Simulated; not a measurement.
# BC3: one candidate of a structure search, part 3 of 4

Aim: relax a trial structure of BC3 and see where it ends.

DFT PBE, scalar-relativistic, plane waves, PAW. The steps go on from the part before.

## (9) Coarse relaxation (after the kick)

File input.yaml:

```yaml
crystal:
  lattice:
    - [2.6676576801, 0.0, 0.0]
    - [0.6499097562, 3.5582785435, 0.0]
    - [0.0595292758, 0.0902286793, 5.693477261]
  atoms:
    - { symbol: B, position: [0.318818649, 0.8862315558, 0.5023069483] }
    - { symbol: B, position: [0.0595936867, 0.7515012896, 0.0749680896] }
    - { symbol: C, position: [0.7874343596, 0.3799069216, 0.7349137475] }
    - { symbol: C, position: [0.9875890097, 0.4389737142, 0.275898813] }
    - { symbol: C, position: [0.5524130992, 0.7546312622, 0.9062996553] }
    - { symbol: C, position: [0.8331439797, 0.6024528666, 0.502265427] }
    - { symbol: C, position: [0.3576665557, 0.1203202633, 0.7434825867] }
    - { symbol: C, position: [0.1033406605, 0.0659821267, 0.2598647327] }
basis:
  ecutwfc: 420
kpoints:
  mp_grid: { grid: [6, 6, 4] }
hamiltonian:
  xc: pbe
scf:
  occupations: { method: gaussian, width: 0.1 }
  lower_state_search: "off"
output:
  forces: true
  stress: true
  eigenvalues: true
relax:
  adjacent_minimum: "off"
  f_tol: 0.04
  max_steps: 70
  cell: { stress_tol: 0.4 }
```

Started as:

```sh
$ dft run input.yaml --threads 1 --pin off --max-ram 2048MiB --backend cpu --events-out ev --progress --plain --runs-dir out
```

The log of the run:

```text
Warning: RAYON_NUM_THREADS=1 ignored (pool sized by the plan → 1); use --threads N
Engine: dft, aarch64-unknown-linux-gnu
Pseudopotentials: kind: paw
Pseudopotential: B, paw, valence charge 3, recommended cutoff 420 eV (normal), B.paw
Pseudopotential: C, paw, valence charge 4, recommended cutoff 420 eV (normal), C.paw
Functional definition: PBE
  parameter kappa = 0.804
  parameter beta = 0.06672455060314922
  exchange = pbe_x(kappa = kappa, mu = beta*pi^2/3)
  correlation = pbe_c(beta = beta)
Crystal: 8 atoms, lattice volume = 54.044 Å³
Basis set: ecut = 420 eV, 1059 PW (Γ), exchange–correlation on 36×50×80 points (8 copies of the dense FFT grid, shifted against one another)
Bands: 23, of which v1, the nominal top of the filled ones, is band 15 counted from 1 (14 counted from 0)
Symmetry: 1 space group operations
Space group: P1 (ITA 1), of the structure as read, at distance tolerance 3.8e-5 Å
k-points: 76 of 144 (time reversal used)
Non-local potential: B, projectors of the file, l = 0: 2, l = 1: 2, l = 2: 1
Non-local potential: C, projectors of the file, l = 0: 2, l = 1: 2, l = 2: 1
PAW form: soft (Blöchl's): semilocal exchange-correlation on the pseudo side does not see the compensation charge
PAW one-centre angular grid: B, 110 points (default); XC on 64 Gauss nodes
PAW one-centre angular grid: C, 110 points (default); XC on 64 Gauss nodes
Initial density: superposition of atomic densities (neutral atoms: chi_scale 0, normalization atom), corrected by the library's trained network
Initial wavefunctions: pseudopotential atomic-orbital guess
Functional: x = pbe(κ = 0.804, μ = 0.2195149727645171), c = pbe(β = 0.06672455060314922)
SCF iter   1: F=—  HF=-1811.696121 eV  |F-HF|=—  |Δ(HF+E_count)|=         —  Δρ=1.53e-2  dr2=1.29e-1  ethr=1.77e-3  ⟨swp⟩=5.6  Hψ=8437  notcnv=0  defer=48
preconditioner: auto → Kerker (q_TF=auto, 2.473 Å⁻¹)  [metal: Δε(μ)=0.009 eV  Ē_g=13.988 eV  σ=0.100 eV  W_gap=0.05  n_scr=12 (ndim 8)  ℏωp=27.7 eV  f_vac=0.000  D(μ)=2.05/eV (n_scr^D=12)]
SCF iter   2: F=—  HF=-1811.682504 eV  |F-HF|=—  |Δ(HF+E_count)|=   1.36e-2  Δρ=8.72e-3  dr2=5.24e-2  ethr=4.30e-4  ⟨swp⟩=1.0  Hψ=2356  notcnv=0  defer=99
SCF iter   3: F=—  HF=-1811.673081 eV  |F-HF|=—  |Δ(HF+E_count)|=   9.42e-3  Δρ=1.31e-3  dr2=1.73e-3  ethr=1.75e-4  ⟨swp⟩=2.1  Hψ=2412  notcnv=0  defer=99
SCF iter   4: F=—  HF=-1811.672897 eV  |F-HF|=—  |Δ(HF+E_count)|=   1.84e-4  Δρ=2.42e-4  dr2=5.49e-5  ethr=5.78e-6  ⟨swp⟩=2.2  Hψ=2474  notcnv=0  defer=99
SCF iter   5: F=—  HF=-1811.672932 eV  |F-HF|=—  |Δ(HF+E_count)|=   3.51e-5  Δρ=7.79e-5  dr2=3.84e-6  ethr=1.83e-7  ⟨swp⟩=2.3  Hψ=2795  notcnv=0  defer=100
SCF iter   6: F=—  HF=-1811.672933 eV  |F-HF|=—  |Δ(HF+E_count)|=   8.07e-7  Δρ=1.39e-5  dr2=1.21e-7  ethr=1.28e-8  ⟨swp⟩=2.8  Hψ=2859  notcnv=0  defer=102
SCF iter   7: F=-1811.672933 eV  HF=-1811.672933 eV  |F-HF|=5.74e-10  |Δ(HF+E_count)|=   3.18e-8  Δρ=3.20e-6  dr2=7.29e-9  ethr=3.33e-10  ⟨swp⟩=9.9  Hψ=7617  notcnv=0
SCF 1 converged in 7 iterations: F = -1811.672933 eV  dr2 = 7.29e-9
relax step   1: F+E_penalty+E_count = -1811.67293255 eV  Δ(F+E_penalty+E_count) = +0.000e0 eV  max|allowed force component| = 2.124e-1 eV/Å  Δτ_max = 0.0000 Å  P = +2.140 GPa  Ω = 54.044 Å³  (7 SCF iters, dr2 threshold 1.00e-7 eV, accepted)
Crystal: 8 atoms, lattice volume = 54.261 Å³
Basis set: ecut = 420 eV, 1065 PW (Γ), exchange–correlation on 36×50×80 points (8 copies of the dense FFT grid, shifted against one another)
Initial density: handed on by an earlier stage of this run
Initial wavefunctions: those handed on with the density
iter 1 solved again at ethr=1.81e-5 eV; its pass at ethr=3.10e-3 eV (dr2=5.42e-3 eV) is discarded
SCF iter   1: F=—  HF=-1811.698623 eV  |F-HF|=—  |Δ(HF+E_count)|=         —  Δρ=4.02e-3  dr2=5.54e-3  ethr=1.81e-5  ⟨swp⟩=2.0  Hψ=11101  notcnv=0
preconditioner: auto → Kerker (q_TF=auto, 2.472 Å⁻¹)  [metal: Δε(μ)=0.047 eV  Ē_g=13.956 eV  σ=0.100 eV  W_gap=0.25  n_scr=12 (ndim 8)  ℏωp=27.6 eV  f_vac=0.000  D(μ)=2.12/eV (n_scr^D=16)]
SCF iter   2: F=—  HF=-1811.697980 eV  |F-HF|=—  |Δ(HF+E_count)|=   6.43e-4  Δρ=2.25e-3  dr2=1.92e-3  ethr=1.81e-5  ⟨swp⟩=1.0  Hψ=1748  notcnv=0
SCF iter   3: F=—  HF=-1811.697658 eV  |F-HF|=—  |Δ(HF+E_count)|=   3.21e-4  Δρ=2.49e-4  dr2=3.81e-5  ethr=6.41e-6  ⟨swp⟩=2.2  Hψ=2847  notcnv=0
SCF iter   4: F=—  HF=-1811.697700 eV  |F-HF|=—  |Δ(HF+E_count)|=   4.17e-5  Δρ=5.45e-5  dr2=2.13e-6  ethr=1.27e-7  ⟨swp⟩=2.7  Hψ=2753  notcnv=0
iter 5 did not close the SCF: its close was put off for the readings that it lacked (scf_convergence_deferred on its scf_iter line)
SCF iter   5: F=-1811.697701 eV  HF=-1811.697701 eV  |F-HF|=7.38e-8  |Δ(HF+E_count)|=   6.71e-7  Δρ=1.66e-5  dr2=1.92e-7  ethr=7.12e-9  ⟨swp⟩=2.6  Hψ=2907  notcnv=0
SCF iter   6: F=-1811.697701 eV  HF=-1811.697701 eV  |F-HF|=5.40e-9  |Δ(HF+E_count)|=   1.23e-7  Δρ=3.71e-6  dr2=1.98e-8  ethr=6.40e-10  ⟨swp⟩=2.9  Hψ=6610  notcnv=0
SCF 2 converged in 6 iterations: F = -1811.697701 eV  dr2 = 1.98e-8
relax step   2: F+E_penalty+E_count = -1811.69770084 eV  Δ(F+E_penalty+E_count) = -2.477e-2 eV  max|allowed force component| = 1.536e-1 eV/Å  Δτ_max = 0.0102 Å  P = +0.580 GPa  Ω = 54.261 Å³  energy of the carried Pulay correction = -9.572e-4 eV  (6 SCF iters, dr2 threshold 8.00e-7 eV, accepted)
Crystal: 8 atoms, lattice volume = 54.355 Å³
Basis set: ecut = 420 eV, 1069 PW (Γ), exchange–correlation on 36×50×80 points (8 copies of the dense FFT grid, shifted against one another)
iter 1 solved again at ethr=9.65e-6 eV; its pass at ethr=3.10e-3 eV (dr2=2.90e-3 eV) is discarded
SCF iter   1: F=—  HF=-1811.701915 eV  |F-HF|=—  |Δ(HF+E_count)|=         —  Δρ=2.49e-3  dr2=2.76e-3  ethr=9.65e-6  ⟨swp⟩=2.0  Hψ=9813  notcnv=0
preconditioner: auto → Kerker (q_TF=auto, 2.471 Å⁻¹)  [metal: Δε(μ)=0.024 eV  Ē_g=13.932 eV  σ=0.100 eV  W_gap=0.14  n_scr=12 (ndim 8)  ℏωp=27.6 eV  f_vac=0.000  D(μ)=2.11/eV (n_scr^D=14)]
SCF iter   2: F=—  HF=-1811.701483 eV  |F-HF|=—  |Δ(HF+E_count)|=   4.32e-4  Δρ=1.23e-3  dr2=5.39e-4  ethr=9.21e-6  ⟨swp⟩=1.0  Hψ=1748  notcnv=0
SCF iter   3: F=—  HF=-1811.701417 eV  |F-HF|=—  |Δ(HF+E_count)|=   6.58e-5  Δρ=2.36e-4  dr2=3.16e-5  ethr=1.80e-6  ⟨swp⟩=2.3  Hψ=2782  notcnv=0
SCF iter   4: F=—  HF=-1811.701413 eV  |F-HF|=—  |Δ(HF+E_count)|=   4.04e-6  Δρ=6.47e-5  dr2=3.13e-6  ethr=1.05e-7  ⟨swp⟩=2.0  Hψ=2650  notcnv=0
SCF iter   5: F=-1811.701414 eV  HF=-1811.701414 eV  |F-HF|=3.19e-9  |Δ(HF+E_count)|=   3.09e-7  Δρ=2.09e-5  dr2=3.36e-7  ethr=2.67e-9  ⟨swp⟩=6.4  Hψ=8301  notcnv=0
SCF 3 converged in 5 iterations: F = -1811.701414 eV  dr2 = 3.36e-7
relax step   3: F+E_penalty+E_count = -1811.70141351 eV  Δ(F+E_penalty+E_count) = -3.713e-3 eV  max|allowed force component| = 1.580e-1 eV/Å  Δτ_max = 0.0086 Å  P = -0.063 GPa  Ω = 54.355 Å³  energy of the carried Pulay correction = -1.368e-3 eV  (5 SCF iters, dr2 threshold 8.00e-7 eV, accepted)
[... from here on, the SCF cycles and remarks between the steps are left out ...]
relax step   4: F+E_penalty+E_count = -1811.70534671 eV  Δ(F+E_penalty+E_count) = -3.933e-3 eV  max|allowed force component| = 1.515e-1 eV/Å  Δτ_max = 0.0105 Å  P = -0.346 GPa  Ω = 54.425 Å³  energy of the carried Pulay correction = -1.676e-3 eV  (5 SCF iters, dr2 threshold 8.00e-7 eV, accepted)
relax step   5: F+E_penalty+E_count = -1811.71022136 eV  Δ(F+E_penalty+E_count) = -4.875e-3 eV  max|allowed force component| = 1.472e-1 eV/Å  Δτ_max = 0.0309 Å  P = -0.533 GPa  Ω = 54.538 Å³  energy of the carried Pulay correction = -2.168e-3 eV  (6 SCF iters, dr2 threshold 8.00e-7 eV, accepted)
relax step   6: F+E_penalty+E_count = -1811.71429576 eV  Δ(F+E_penalty+E_count) = -4.074e-3 eV  max|allowed force component| = 1.829e-1 eV/Å  Δτ_max = 0.0134 Å  P = -0.323 GPa  Ω = 54.594 Å³  energy of the carried Pulay correction = -2.415e-3 eV  (5 SCF iters, dr2 threshold 8.00e-7 eV, accepted)
relax step   7: F+E_penalty+E_count = -1811.71578191 eV  Δ(F+E_penalty+E_count) = -1.486e-3 eV  max|allowed force component| = 1.887e-1 eV/Å  Δτ_max = 0.0370 Å  P = +0.093 GPa  Ω = 54.595 Å³  energy of the carried Pulay correction = -2.416e-3 eV  (6 SCF iters, dr2 threshold 8.00e-7 eV, accepted)
relax step   8: F+E_penalty+E_count = -1811.72015148 eV  Δ(F+E_penalty+E_count) = -4.370e-3 eV  max|allowed force component| = 5.075e-2 eV/Å  Δτ_max = 0.0115 Å  P = +0.004 GPa  Ω = 54.698 Å³  energy of the carried Pulay correction = -2.868e-3 eV  (5 SCF iters, dr2 threshold 8.00e-7 eV, accepted)
relax step   9: F+E_penalty+E_count = -1811.72070950 eV  Δ(F+E_penalty+E_count) = -5.580e-4 eV  max|allowed force component| = 4.935e-2 eV/Å  Δτ_max = 0.0103 Å  P = +0.042 GPa  Ω = 54.715 Å³  energy of the carried Pulay correction = -2.942e-3 eV  (5 SCF iters, dr2 threshold 1.61e-7 eV, accepted)
relax step  10: F+E_penalty+E_count = -1811.72074670 eV  Δ(F+E_penalty+E_count) = -3.720e-5 eV  max|allowed force component| = 1.058e-1 eV/Å  Δτ_max = 0.0173 Å  P = +0.002 GPa  Ω = 54.768 Å³  energy of the carried Pulay correction = -3.173e-3 eV  (6 SCF iters, dr2 threshold 1.52e-7 eV, accepted)
relax step  11: F+E_penalty+E_count = -1811.72149995 eV  Δ(F+E_penalty+E_count) = -7.532e-4 eV  max|allowed force component| = 8.539e-2 eV/Å  Δτ_max = 0.0205 Å  P = -0.075 GPa  Ω = 54.863 Å³  energy of the carried Pulay correction = -3.584e-3 eV  (5 SCF iters, dr2 threshold 7.00e-7 eV, accepted)
relax step  12: F+E_penalty+E_count = -1811.72228672 eV  Δ(F+E_penalty+E_count) = -7.868e-4 eV  max|allowed force component| = 3.327e-2 eV/Å  Δτ_max = 0.0309 Å  P = -0.063 GPa  Ω = 54.959 Å³  energy of the carried Pulay correction = -4.003e-3 eV  (6 SCF iters, dr2 threshold 4.56e-7 eV, accepted)
relax step  13: F+E_penalty+E_count = -1811.71980168 eV  Δ(F+E_penalty+E_count) = +2.485e-3 eV  max|allowed force component| = 2.279e-1 eV/Å  Δτ_max = 0.0654 Å  P = -0.377 GPa  Ω = 55.162 Å³  energy of the carried Pulay correction = -4.879e-3 eV  (9 SCF iters, rejected (line search))
relax step  14: F+E_penalty+E_count = -1811.72266461 eV  Δ(F+E_penalty+E_count) = -3.779e-4 eV  max|allowed force component| = 3.066e-2 eV/Å  Δτ_max = 0.0215 Å  P = +0.163 GPa  Ω = 54.978 Å³  energy of the carried Pulay correction = -4.083e-3 eV  (8 SCF iters, accepted)
relax step  15: F+E_penalty+E_count = -1811.73003038 eV  Δ(F+E_penalty+E_count) = -7.366e-3 eV  max|allowed force component| = 3.098e-2 eV/Å  Δτ_max = 0.0000 Å  P = +0.326 GPa  Ω = 54.978 Å³  stress off target by 6.63e-1 GPa  SCF on the basis re-selected at this cell (its energy is not comparable with the rows above)  (4 SCF iters)
relax step  16: F+E_penalty+E_count = -1811.72914743 eV  Δ(F+E_penalty+E_count) = +8.830e-4 eV  max|allowed force component| = 1.229e-1 eV/Å  Δτ_max = 0.0332 Å  P = -0.027 GPa  Ω = 55.072 Å³  energy of the carried Pulay correction = -3.926e-4 eV  (6 SCF iters, dr2 threshold 8.00e-7 eV, rejected (line search))
relax step  17: F+E_penalty+E_count = -1811.72998608 eV  Δ(F+E_penalty+E_count) = +4.430e-5 eV  max|allowed force component| = 3.380e-2 eV/Å  Δτ_max = 0.0162 Å  P = -0.292 GPa  Ω = 55.124 Å³  energy of the carried Pulay correction = -6.278e-4 eV  (7 SCF iters, accepted)
relax step  18: F+E_penalty+E_count = -1811.73037382 eV  Δ(F+E_penalty+E_count) = -3.877e-4 eV  max|allowed force component| = 8.219e-3 eV/Å  Δτ_max = 0.0143 Å  P = -0.038 GPa  Ω = 55.106 Å³  energy of the carried Pulay correction = -5.434e-4 eV  (5 SCF iters, dr2 threshold 5.58e-7 eV, accepted)
iter 1 solved again at ethr=3.71e-8 eV; its pass at ethr=3.10e-3 eV (dr2=1.11e-5 eV) is discarded
SCF iter   1: F=—  HF=-1811.731004 eV  |F-HF|=—  |Δ(HF+E_count)|=         —  Δρ=3.63e-5  dr2=1.58e-7  ethr=3.71e-8  ⟨swp⟩=3.1  Hψ=13730  notcnv=0
preconditioner: auto → Kerker (q_TF=auto, 2.465 Å⁻¹)  [metal: Δε(μ)=0.041 eV  Ē_g=13.753 eV  σ=0.100 eV  W_gap=0.22  n_scr=12 (ndim 8)  ℏωp=27.4 eV  f_vac=0.000  D(μ)=1.50/eV (n_scr^D=8)]
SCF iter   2: F=—  HF=-1811.731019 eV  |F-HF|=—  |Δ(HF+E_count)|=   1.49e-5  Δρ=1.97e-5  dr2=6.23e-8  ethr=5.28e-10  ⟨swp⟩=2.8  Hψ=2955  notcnv=0
SCF iter   3: F=-1811.731020 eV  HF=-1811.731020 eV  |F-HF|=1.91e-9  |Δ(HF+E_count)|=   1.20e-7  Δρ=2.03e-6  dr2=4.96e-9  ethr=1.71e-11  ⟨swp⟩=4.8  Hψ=7900  notcnv=0
SCF 19 converged in 3 iterations: F = -1811.731020 eV  dr2 = 4.96e-9
relax step  19: F+E_penalty+E_count = -1811.73101955 eV  Δ(F+E_penalty+E_count) = -6.457e-4 eV  max|allowed force component| = 8.361e-3 eV/Å  Δτ_max = 0.0000 Å  P = -0.033 GPa  Ω = 55.106 Å³  stress off target by 1.72e-1 GPa  SCF on the basis re-selected at this cell (its energy is not comparable with the rows above)  (3 SCF iters)
basis re-selected at this cell: Δ(F+E_penalty+E_count) = -6.457e-4 eV, ΔP = +0.005 GPa vs the last step (what re-selecting the basis moved, of the pressure what is left beyond the Pulay correction that the steps carried, after the strain that the cell walked since its last selection, with what the two solves' SCF thresholds leave and, on support functions, any second-order correction that the steps lacked; it is no measure of the basis error at this ecutwfc). This SCF's stress stands 1.72e-1 GPa from its target on what of the cell is left free (relax.cell.stress_tol is 4.00e-1 GPa) and its largest allowed force component is 8.36e-3 eV/Å (relax.f_tol is 4.00e-2 eV/Å): within both
SCF converged after 3 iterations
Free energy (F): -1811.731020 eV
Harris-Foulkes:  -1811.731020 eV  (|F-HF|=1.91e-9)
Internal energy: -1811.723501 eV  (E = F + TS)
E sigma→0 (E₀):  -1811.727260 eV
Entropy (-TS):   -0.007518 eV (-0.940 meV/atom)
Fermi energy:    9.547291 eV
--- Per-component energies (eV) ---
  E_band       = 65.019177
  E_kinetic    = 634.159155
  E_local      = -556.689895  (includes V_loc(G=0)·N_el)
  E_nonlocal   = 186.459240
  E_hartree    = 138.560047
  E_xc         = -351.855229
  E_vxc        = -432.654194  (∫ρ·V_xc dr)
  E_paw        = -751.083477  (= ΣΔE_a)
  E_vpaw       = -43.375544  (= ΣTr[D̂ρ^β])
  E_aug_tail   = 0.000038  (compensation charges beyond the density's cutoff)
  E_ewald      = -1111.273381
  E_smearing   = -0.007518  (= −TS)
  E_closure    = -0.000000  (closes the sum)
  Σ components = -1811.731020   (vs F -1811.731020, Δ=0.00e0)
--- Forces (eV/Å), atoms counted from 1 ---
  atom   1  B      0.00344028     0.00019482     0.00132817
  atom   2  B     -0.00752281    -0.00249274    -0.00363232
  atom   3  C     -0.00182492     0.00276453    -0.00345650
  atom   4  C      0.00112106    -0.00835993    -0.00473718
  atom   5  C      0.00236257    -0.00071023     0.00215577
  atom   6  C     -0.00485263     0.00494523     0.00424133
  atom   7  C      0.00132721     0.00110829     0.00245379
  atom   8  C      0.00595795     0.00255791     0.00164242
  max |Σ_I F_I| component: 8.71e-6 eV/Å
--- Stress (GPa, compression-positive) ---
       -0.037978       0.007949       0.027144
        0.007953       0.087156       0.068185
        0.027148       0.068177      -0.149183
  P = ⅓ Tr σ = -0.0333 GPa (-0.333 kbar)
--- Band table (eV; the first three rows and the last of 76) ---
  k-point 0: bands = ["-9.0437", "-6.4088", "-3.7580", "-1.3115", "0.0825", "1.4278", "1.7715", "4.0883", "4.2538", "5.1112", "6.7671", "7.4198", "8.1434", "8.9540", "9.9300", "11.5815", "13.9543", "15.1408", "15.6596", "15.9237", "17.2238", "17.5555", "18.6716"]
  k-point 1: bands = ["-8.9078", "-6.9185", "-2.9584", "-1.2803", "0.1803", "1.0022", "1.4202", "3.0807", "5.0544", "5.6998", "6.8669", "7.6545", "7.8751", "8.7673", "9.9442", "11.3095", "13.7149", "14.9126", "15.8623", "16.1315", "17.7228", "17.9843", "19.1884"]
  k-point 2: bands = ["-8.7192", "-7.3760", "-1.9707", "-1.3509", "0.0334", "0.6570", "1.2587", "2.2526", "5.9398", "6.4437", "6.8018", "7.2212", "7.6852", "8.5974", "10.1133", "10.9564", "13.5148", "14.7815", "15.9542", "16.8402", "18.1175", "18.6589", "18.8390"]
  k-point 75: bands = ["-5.8212", "-4.2438", "-2.4522", "-2.0708", "-0.2781", "-0.0195", "1.2322", "1.9465", "3.1079", "4.4063", "5.7206", "5.9708", "6.1323", "6.5659", "7.2995", "10.1427", "10.7412", "15.1927", "16.0784", "17.4449", "17.6455", "19.8659", "20.3418"]
--- Relaxed structure (17 steps of the walk, 15 accepted, 2 SCFs on fresh bases) ---
  F+E_penalty+E_count = -1811.73101955 eV   max|allowed force component| = 8.361e-3 eV/Å   (the final SCF, on the basis selected at the relaxed cell)
  cell:  # Å, volume = 55.1063 Å³
    - [2.6635377754698872, 0.0711791063307852, 0.02053110154803296]
    - [0.7438489158073227, 3.686449985939988, 0.0014095397197297966]
    - [0.1056635690206277, 0.08887941033693099, 5.643355616589309]
  atoms:
    - { symbol: B, position: [0.37649346667115996, 0.9217701586309861, 0.4966819352276189] }
    - { symbol: B, position: [0.052200322574491136, 0.7508035602996929, 0.08135971163996718] }
    - { symbol: C, position: [0.7755043692180388, 0.3836595000396647, 0.7376622978732987] }
    - { symbol: C, position: [0.998437945001153, 0.43459417917037085, 0.2732867498137355] }
    - { symbol: C, position: [0.5528647682837498, 0.7536471284670012, 0.9047485738678835] }
    - { symbol: C, position: [0.7894001794773988, 0.5719587894355889, 0.4984773418864609] }
    - { symbol: C, position: [0.3660088094023496, 0.12097143316951577, 0.7437839676490732] }
    - { symbol: C, position: [0.08909013947165957, 0.06259525078718062, 0.26399942214196265] }
```

Wall time 3.6 min (1 thread of Arm Neoverse V1, shared host); peak memory 0.38 GiB.

Step by step:

```csv
step,E - E(step 1) (eV/cell),largest force component (eV/Å),pressure (GPa),volume (Å³)
1,0.0000,0.2124,2.14,54.04
2,-0.0248,0.1536,0.58,54.26
3,-0.0285,0.1580,-0.06,54.36
4,-0.0324,0.1515,-0.35,54.43
5,-0.0373,0.1472,-0.53,54.54
6,-0.0414,0.1829,-0.32,54.59
7,-0.0428,0.1887,0.09,54.59
8,-0.0472,0.0507,0.00,54.70
9,-0.0478,0.0494,0.04,54.72
10,-0.0478,0.1058,0.00,54.77
11,-0.0486,0.0854,-0.08,54.86
12,-0.0494,0.0333,-0.06,54.96
13,-0.0469,0.2279,-0.38,55.16
14,-0.0497,0.0307,0.16,54.98
15,-0.0571,0.0310,0.33,54.98
16,-0.0562,0.1229,-0.03,55.07
17,-0.0571,0.0338,-0.29,55.12
18,-0.0574,0.0082,-0.04,55.11
19,-0.0581,0.0084,-0.03,55.11
```

Step 1 is the start. Steps 15, 19 each repeat the geometry before them on a plane-wave basis chosen anew, so the energy can jump there without any move. Steps 13, 16 were tried and not accepted.

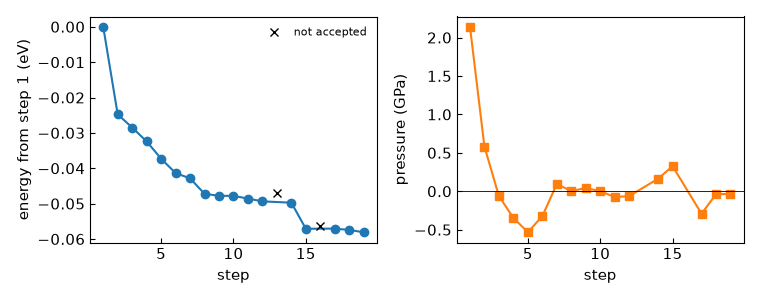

Energy and pressure along the relaxation.

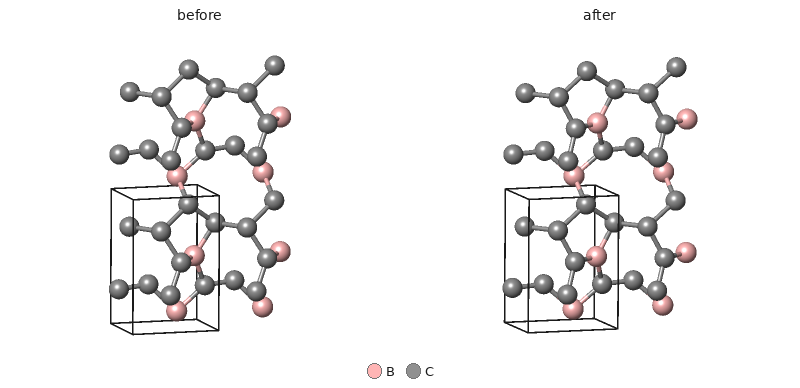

Before and after, at one scale.

|  | before | after | change |
| --- | --- | --- | --- |
| a (Å) | 2.668 | 2.665 | -0.1 % |
| b (Å) | 3.617 | 3.761 | +4.0 % |
| c (Å) | 5.695 | 5.645 | -0.9 % |
| α (°) | 89.00 | 88.88 | -0.1 % |
| β (°) | 89.40 | 88.46 | -1.0 % |
| γ (°) | 79.65 | 77.06 | -3.2 % |
| volume (Å³/atom) | 6.76 | 6.89 | +2.0 % |
| shortest distance (Å) | 1.333 | 1.367 | +2.5 % |
| space group (0.01 Å) | P1 | P1 | same |

(Part 3 of 4 ends here.)
